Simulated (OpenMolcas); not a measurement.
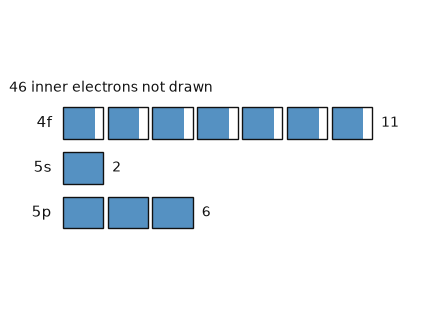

The outer shells of the leading configuration of the lowest level: a box for each of the 2l + 1 orbitals, shaded by the share of the shell that is filled, with the electron count at the right.

**Er³⁺: multiconfigurational calculation (part 1 of 2)**

Er³⁺, among 2 point charges of −1.5 e at 3.06 Å, linear (D∞h), whose field is part of the energies. Computed at this level: state-averaged CASSCF, active space 11 electrons in the shell 4f, basis ANO-RCC-VTZP, DKH2 scalar Hamiltonian, spin-orbit coupling by RASSI with atomic mean-field integrals (OpenMolcas).

Input:
```
&GATEWAY
Coord
1

Er 0.0 0.0 0.0
Basis=ANO-RCC-VTZP
Group=XYZ
NoMove
AngMom=0.0 0.0 0.0
AMFI
XField
1 Angstrom 0
0.000000 0.000000 3.060000 -1.500000
&SEWARD
&RASSCF
FileOrb=start.orb
Symmetry=2
Spin=4
nActEl=11 0 0
Inactive=15 12
Ras2=0 7
CIRoot=35 35 1
SDav=35
CIMx=300
Iter=120 100
PrWF=0.3
OrbListing=Nothing
MaxOrb=0
>>> COPY $Project.JobIph JOB001
&RASSCF
FileOrb=start.orb
Symmetry=2
Spin=2
nActEl=11 0 0
Inactive=15 12
Ras2=0 7
CIRoot=112 112 1
SDav=112
CIMx=300
Iter=120 100
PrWF=0.3
OrbListing=Nothing
MaxOrb=0
CIOnly
>>> COPY $Project.JobIph JOB002
&RASSI
NrOfJobIphs=2 30 63
1 2 3 4 5 6 7 8 9 10 11 12 13 14 15 16 17 18 19 20 21 22 23 24 25 26 27
28 29 30
1 2 3 4 5 6 7 8 9 10 11 12 13 14 15 16 17 18 19 20 21 22 23 24 25 26 27
28 29 30 31 32 33 34 35 36 37 38 39 40 41 42 43 44 45 46 47 48 49 50 51
52 53 54 55 56 57 58 59 60 61 62 63
IphNames
JOB001
JOB002
EJob
SpinOrbit
DIPRint=1.0
SOCoupling=1000.0
Subsets=2
Property=9
'ANGMOM' 1 'ANGMOM' 2 'ANGMOM' 3 'MLTPL  1' 1 'MLTPL  1' 2 'MLTPL  1' 3
'AMFI' 1 'AMFI' 2 'AMFI' 3
SOProperty=3
'ANGMOM' 1 'ANGMOM' 2 'ANGMOM' 3
```

The file start.orb holds starting orbitals from an earlier step. A driver script formed the levels outside the program, from RASSI's spin-orbit matrix and the active-space energies, averaged over the components of each term or state.

Launched with:
```bash
OMP_NUM_THREADS=1 MOLCAS_MEM=2252 MOLCAS_PROJECT=a pymolcas a.inp > a.log  # once for each step of the input, in one work folder
```

The program's output (extracts):
```
--- SEWARD ---
Basis set label: ER.ANO-RCC...8S7P5D3F2G1H.

      Electronic valence basis set:
      ------------------
      Associated Effective Charge  68.000000 au
      Associated Actual Charge     68.000000 au
      Nuclear Model: Point charge

      Shell  nPrim  nBasis  Cartesian Spherical Contaminant
         s      25       8        X
         p      22       7        X
         d      15       5                 X
         f      11       3                 X
         g       4       2                 X
         h       2       1                 X
                  Relativistic Douglas-Kroll-Hess integrals:
                    - DKH order of Hamiltonian: 2
                    - DKH order of Properties : 0
                  Atomic mean-field integrals
--- RASSCF ---
Wave function specifications:
      -----------------------------

      Number of closed shell electrons          54
      Number of electrons in active shells      11
      Max number of holes in RAS1 space          0
      Max nr of electrons in RAS3 space          0
      Number of inactive orbitals               27
      Number of active orbitals                  7
      Number of secondary orbitals              70
      Spin quantum number                      1.5
      State symmetry                             2
Orbital specifications:
      -----------------------

      Symmetry species                           1   2
                                                ag  au
      Frozen orbitals                            0   0
      Inactive orbitals                         15  12
      Active orbitals                            0   7
      RAS1 orbitals                              0   0
      RAS2 orbitals                              0   7
      RAS3 orbitals                              0   0
      Secondary orbitals                        36  34
      Deleted orbitals                           0   0
      Number of basis functions                 51  53
      Number of CSFs                            35
      Number of root(s) required                35
      Iter CI   SX   CI       RASSCF       Energy    max ROT     max BLB   max BLB  Level Ln srch  Step   QN
          iter iter root      energy       change     param      element    value   shift minimum  type update
 Nr of preliminary CI iterations:   1
      Total energies have been shifted. Add               -13000.00 au
        1   1   11    0   -74.26820677    0.00E+00  -7.42E-02   16  32 2  3.72E-01*  0.00   0.00    SX    NO
        2   1   13    0   -74.30087278   -3.27E-02*  7.56E-02   19  35 2 -3.69E-01*  0.00   0.00    SX    NO
        3   1   11    0   -74.26009359    4.08E-02* -7.84E-02   19  35 2  4.45E-01*  0.00   0.00    SX    NO
        4   1   13    0   -74.25326701    6.83E-03*  8.36E-02   19  35 2 -4.27E-01*  0.00   0.00    SX    NO
        5   1   11    0   -74.21316896    4.01E-02*  4.46E-02   19  35 2  5.03E-01*  0.00   0.48    SX   YES
        6   1   10    0   -74.43271147   -2.20E-01*  2.99E-03   19  42 2  2.93E-02*  0.00   0.96    QN   YES
        7   1    9    0   -74.43360715   -8.96E-04*  8.40E-04   13  29 2  3.19E-03*  0.00   1.04    QN   YES
        8   1    8    0   -74.43363115   -2.40E-05* -1.18E-04   15  18 1 -7.20E-04*  0.00   0.97    QN   YES
        9   1    7    0   -74.43363188   -7.36E-07* -1.47E-05   12  25 2 -1.16E-04*  0.00   0.91    QN   YES
       10   1    4    0   -74.43363190   -1.30E-08*  8.85E-07    9  18 1  6.37E-06   0.00   1.02    QN   YES
       11   1    2    0   -74.43363190    1.82E-12   9.26E-08   15  16 1 -3.80E-07   0.00   0.30    QN   YES
      Convergence after 11 iterations
       12   1    2    0   -74.43363190   -7.28E-12   9.26E-08   15  16 1 -1.53E-07   0.00   0.30    QN   YES
      Natural orbitals and occupation numbers for root  1
      sym 2:   1.730887   1.327830   1.836433   1.209700   1.836433   1.327830   1.730887
      Natural orbitals and occupation numbers for root  2
      sym 2:   1.964820   1.585940   1.779299   1.220701   1.414060   1.417985   1.617194
      Natural orbitals and occupation numbers for root  3
      sym 2:   1.779299   1.417985   1.220701   1.414060   1.964820   1.585940   1.617194
::    RASSCF root number  1 Total energy: -13074.51785032
::    RASSCF root number  2 Total energy: -13074.51779430
::    RASSCF root number  3 Total energy: -13074.51779430
::    RASSCF root number  4 Total energy: -13074.51762949
::    RASSCF root number  5 Total energy: -13074.51762949
::    RASSCF root number  6 Total energy: -13074.51736104
::    RASSCF root number  7 Total energy: -13074.51736104
::    RASSCF root number  8 Total energy: -13074.51698184
::    RASSCF root number  9 Total energy: -13074.51698184
::    RASSCF root number 10 Total energy: -13074.51644985
::    RASSCF root number 11 Total energy: -13074.51644985
::    RASSCF root number 12 Total energy: -13074.51566004
::    RASSCF root number 13 Total energy: -13074.51566004
::    RASSCF root number 14 Total energy: -13074.43521724
::    RASSCF root number 15 Total energy: -13074.43521724
::    RASSCF root number 16 Total energy: -13074.43391633
::    RASSCF root number 17 Total energy: -13074.43391633
::    RASSCF root number 18 Total energy: -13074.43369247
::    RASSCF root number 19 Total energy: -13074.43284656
::    RASSCF root number 20 Total energy: -13074.43284656
::    RASSCF root number 21 Total energy: -13074.43242343
::    RASSCF root number 22 Total energy: -13074.38614553
::    RASSCF root number 23 Total energy: -13074.38603535
::    RASSCF root number 24 Total energy: -13074.38603535
::    RASSCF root number 25 Total energy: -13074.38602200
::    RASSCF root number 26 Total energy: -13074.38602200
::    RASSCF root number 27 Total energy: -13074.38575105
::    RASSCF root number 28 Total energy: -13074.38575105
::    RASSCF root number 29 Total energy: -13074.38561645
::    RASSCF root number 30 Total energy: -13074.38561645
--- RASSCF ---
Wave function specifications:
      -----------------------------

      Number of closed shell electrons          54
      Number of electrons in active shells      11
      Max number of holes in RAS1 space          0
      Max nr of electrons in RAS3 space          0
      Number of inactive orbitals               27
      Number of active orbitals                  7
      Number of secondary orbitals              70
      Spin quantum number                      0.5
      State symmetry                             2
Orbital specifications:
      -----------------------

      Symmetry species                           1   2
                                                ag  au
      Frozen orbitals                            0   0
      Inactive orbitals                         15  12
      Active orbitals                            0   7
      RAS1 orbitals                              0   0
      RAS2 orbitals                              0   7
      RAS3 orbitals                              0   0
      Secondary orbitals                        36  34
      Deleted orbitals                           0   0
      Number of basis functions                 51  53
      Number of CSFs                           112
      Number of root(s) required               112
      Iter CI   SX   CI       RASSCF       Energy    max ROT     max BLB   max BLB  Level Ln srch  Step   QN
          iter iter root      energy       change     param      element    value   shift minimum  type update
 Nr of preliminary CI iterations:   1
        1   1    0    0-13074.30759633    0.00E+00   0.00E+00   17  33 2 -1.05E-02*  0.00   0.00    SX    NO
      Natural orbitals and occupation numbers for root  1
      sym 2:   1.610226   1.559921   1.539872   1.579962   1.539872   1.559921   1.610226
      Natural orbitals and occupation numbers for root  2
      sym 2:   1.610226   1.559921   1.539872   1.579962   1.539872   1.559921   1.610226
      Natural orbitals and occupation numbers for root  3
      sym 2:   1.589100   1.572673   1.599345   1.477765   1.599345   1.572673   1.589100
::    RASSCF root number  1 Total energy: -13074.43535293
::    RASSCF root number  2 Total energy: -13074.43535293
::    RASSCF root number  3 Total energy: -13074.43518015
::    RASSCF root number  4 Total energy: -13074.43518015
::    RASSCF root number  5 Total energy: -13074.43502111
::    RASSCF root number  6 Total energy: -13074.43502111
::    RASSCF root number  7 Total energy: -13074.43490497
::    RASSCF root number  8 Total energy: -13074.43490497
::    RASSCF root number  9 Total energy: -13074.43483338
::    RASSCF root number 10 Total energy: -13074.43483338
::    RASSCF root number 11 Total energy: -13074.43480893
::    RASSCF root number 12 Total energy: -13074.40915100
::    RASSCF root number 13 Total energy: -13074.40915100
::    RASSCF root number 14 Total energy: -13074.40810258
::    RASSCF root number 15 Total energy: -13074.40810258
::    RASSCF root number 16 Total energy: -13074.40741186
::    RASSCF root number 17 Total energy: -13074.40741186
::    RASSCF root number 18 Total energy: -13074.40701311
::    RASSCF root number 19 Total energy: -13074.40701311
::    RASSCF root number 20 Total energy: -13074.40688234
::    RASSCF root number 21 Total energy: -13074.39535463
::    RASSCF root number 22 Total energy: -13074.39525115
::    RASSCF root number 23 Total energy: -13074.39525115
::    RASSCF root number 24 Total energy: -13074.39493794
::    RASSCF root number 25 Total energy: -13074.39493794
::    RASSCF root number 26 Total energy: -13074.39440617
::    RASSCF root number 27 Total energy: -13074.39440617
::    RASSCF root number 28 Total energy: -13074.39363971
::    RASSCF root number 29 Total energy: -13074.39363971
::    RASSCF root number 30 Total energy: -13074.39261476
```

(Continued in part 2.) Outcome of the run: converged.

Timing: the OpenMolcas run behind this took 27 s of wall time on one thread (processor not recorded).
